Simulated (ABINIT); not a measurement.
# The band structure of AlClO

AlClO, orthorhombic, space group Pmmn (No. 59), a = 3.141 Å, b = 3.619 Å and c = 7.926 Å. The plot shows bands calculated in ABINIT with the PBEsol functional (a plane-wave cutoff of 980 eV). Dots are the computed points. Zero is the top of the valence band.

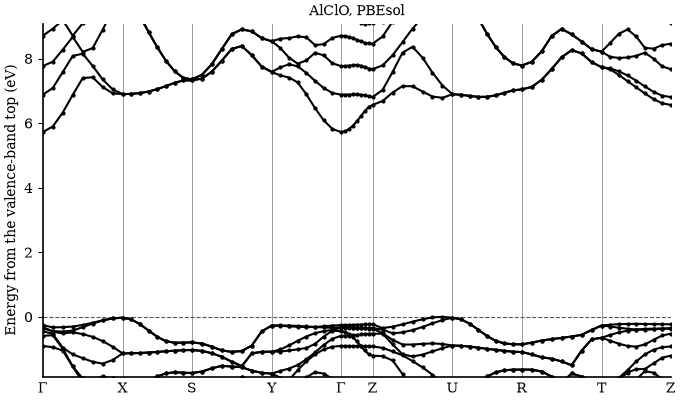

Along this path the valence-band top lies between U and Z (about 13 % of the way from U) and the conduction-band bottom at Γ. The gap between them is 5.72 eV and indirect; the smallest vertical gap is 5.98 eV, at Γ. Gaps from PBEsol tend to fall short of measured ones, often by a third or more. The structure is taken as given: this run doesn't tell whether it is the form that the compound takes at room conditions.

| point | highest filled (eV) | lowest empty (eV) | difference (eV) |
| --- | --- | --- | --- |
| Γ | −0.26 | 5.72 | 5.98 |
| X | −0.03 | 6.90 | 6.92 |
| S | −0.79 | 7.33 | 8.12 |
| Y | −0.27 | 7.58 | 7.85 |
| Z | −0.23 | 6.56 | 6.79 |
| U | −0.03 | 6.89 | 6.92 |
| R | −0.85 | 7.04 | 7.90 |
| T | −0.27 | 7.73 | 8.00 |

Wall times in the study that this comes from, which may hold more runs than are used here (ABINIT, PBEsol, AlClO, 6 atoms, cutoff 36 Ha), all on 4 MPI ranks of Arm Neoverse V1, shared host:

| run | k-mesh | wall time |
| --- | --- | --- |
| SCF | 6×6×4 | 92 s |
| bands | – | 92 s |

Each time is that of one step. Some steps read the files of earlier runs, which need not all be listed here.
